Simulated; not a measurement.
**Single-point calculation, with input and output: C₈H₇N**

The run: single-point calculation of C₈H₇N, SMILES c1ccc2[nH]ccc2c1. Method and program: RKS PBE0-D4/def2-TZVPP.

The geometry comes from this level: PBE0-D4/def2-TZVP.

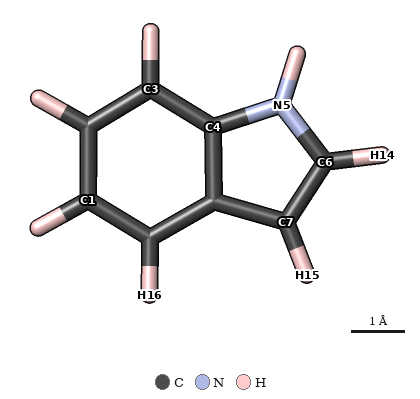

Figure 1. The input geometry (stick view, seen on its broad side; atoms are numbered from 1 in the order of the input).

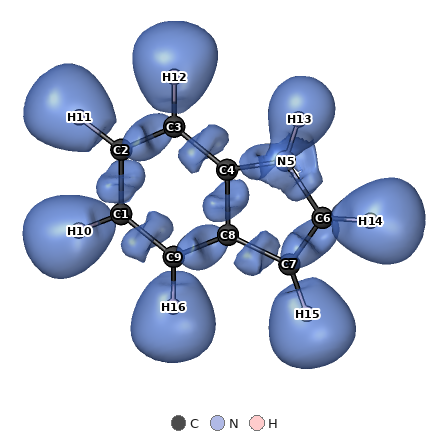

Figure 2. Isosurface of the ELF at 0.8 (blue), seen at a tilt. Core shells and regions of very low density are left out. The ELF exceeds this value in eight regions between bonded C–C atoms (shared pairs) and seven regions around hydrogen nuclei. Values along some short contacts: C–C (1.36 Å): the ELF peaks at about 0.95 between the atoms (a covalent bond). C–N (1.37 Å): the ELF peaks at about 0.90 between the atoms, which marks a covalent bond.

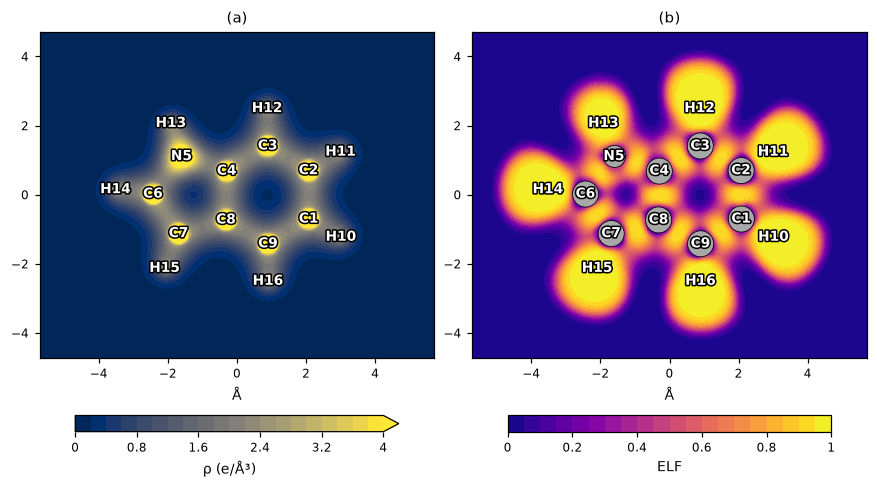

Figure 3. (a) electron density; (b) ELF on the molecular plane. Grey discs, where drawn, cover atomic cores. C–C (1.36 Å): ρ is about 2.3 e/Å³ halfway; the ELF peaks at about 0.95 between the atoms, which marks a shared electron pair. C–C (1.41 Å): ρ is about 2.1 e/Å³ halfway; the ELF peaks at about 0.95 between the atoms, which marks localised, shared-pair bonding.

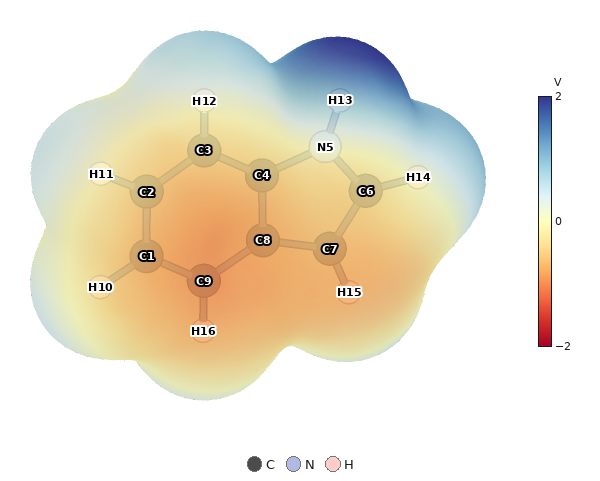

Figure 4. The electrostatic potential painted on the density surface at 0.001 e/bohr³, seen at a tilt; red is negative and blue positive.

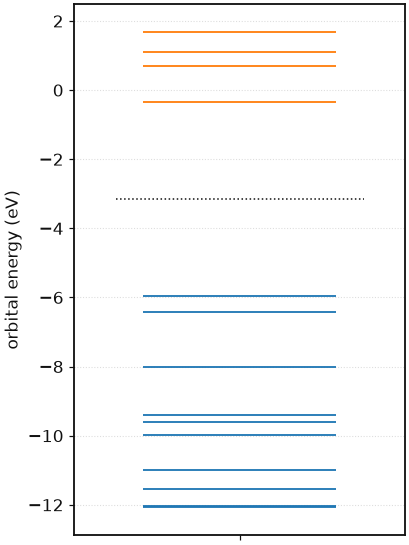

Figure 5. Orbital energies near the frontier; the dotted line parts filled from empty levels, and levels within 0.02 eV of each other stand side by side. Highest filled −5.96 eV, lowest empty −0.33 eV, 5.63 eV apart.

The input and output of the run follow.

**The input**
```yaml
crystal:
  periodic: [false, false, false]
  atoms:
    - {symbol: C, position_ang: [0.424185, -1.415465, 1.622380]}
    - {symbol: C, position_ang: [1.515598, -1.392178, 0.742577]}
    - {symbol: C, position_ang: [1.516784, -0.582331, -0.375075]}
    - {symbol: C, position_ang: [0.394418, 0.208805, -0.594322]}
    - {symbol: N, position_ang: [0.115343, 1.095071, -1.599647]}
    - {symbol: C, position_ang: [-1.124164, 1.642578, -1.391889]}
    - {symbol: C, position_ang: [-1.668409, 1.124754, -0.255122]}
    - {symbol: C, position_ang: [-0.717549, 0.202087, 0.278594]}
    - {symbol: C, position_ang: [-0.687086, -0.629374, 1.401509]}
    - {symbol: H, position_ang: [0.459065, -2.064213, 2.489888]}
    - {symbol: H, position_ang: [2.374276, -2.021997, 0.944123]}
    - {symbol: H, position_ang: [2.362239, -0.566181, -1.053974]}
    - {symbol: H, position_ang: [0.721782, 1.311068, -2.368453]}
    - {symbol: H, position_ang: [-1.525334, 2.368824, -2.081681]}
    - {symbol: H, position_ang: [-2.635229, 1.373378, 0.152951]}
    - {symbol: H, position_ang: [-1.525918, -0.654827, 2.088141]}
basis:
  gaussian: {orbitals: def2-TZVPP}
hamiltonian: {xc: pbe0, dispersion: d4}
output: {orbitals: {seedname: orbitals}}
```

Launched with:
```bash
dft run in.yaml --threads 2 --pin off --events-out ev --progress --plain --max-ram 32768MiB --backend cuda --devices 0, --max-vram 18GiB
```

**What the program printed**
```
Functional definition: PBE0
  name "PBE0"
  cite "Adamo & Barone, J. Chem. Phys. 110, 6158 (1999) doi:10.1063/1.478522"
  cite "Perdew, Burke & Ernzerhof, Phys. Rev. Lett. 77, 3865 (1996) doi:10.1103/PhysRevLett.77.3865"
  parent pbe
  parameter a = 0.25
  parameter kappa = 0.804
  parameter beta = 0.06672455060314922
  exchange = (1 - a)*pbe_x(kappa = kappa, mu = beta*pi^2/3) + a*exact_x
  correlation = pbe_c(beta = beta)
2008 factors; their error is unknown
mean field evaluation 1: about -9879.5489 eV, gradient 7.2e1 eV
mean field evaluation 2: about -9874.8554 eV, gradient 8.4e1 eV
mean field evaluation 4: about -9891.8508 eV, gradient 7.1e0 eV
mean field evaluation 8: about -9891.9735 eV, gradient 2.3e-1 eV
mean field evaluation 16: about -9891.9860 eV, gradient 6.5e-4 eV
mean field -9891.98603988 eV, -363.5237819367 hartree, gradient 4.6e-5 eV, S^2 0.000000; 0 other end points of the search recorded, 0 dependent functions left out
reference -9891.98607557 eV, -363.5237832480 hartree; 31, 31 occupied and 346, 346 virtual orbitals, 2008 factors
Total energy: -9892.40520821 eV, -363.5391860887 hartree
```

**Summary**

- outcome: converged
- total energy: −9892.4052 eV
- mean-field energy: −9891.9861 eV
- dispersion energy: −0.4191 eV
- SCF solution under orbital rotations: stable
- HOMO: −5.96 eV
- LUMO: −0.33 eV
- hardware: 2 CPU threads and a GPU, shared host
- wall time: 11 s (CPU time 3.5 s; the host was busy)
- peak memory: 0.89 GiB

Hardware used: one NVIDIA H100 GPU, with 2 threads of AMD EPYC 7R13. The machine and GPU were shared, and the program was a development build.
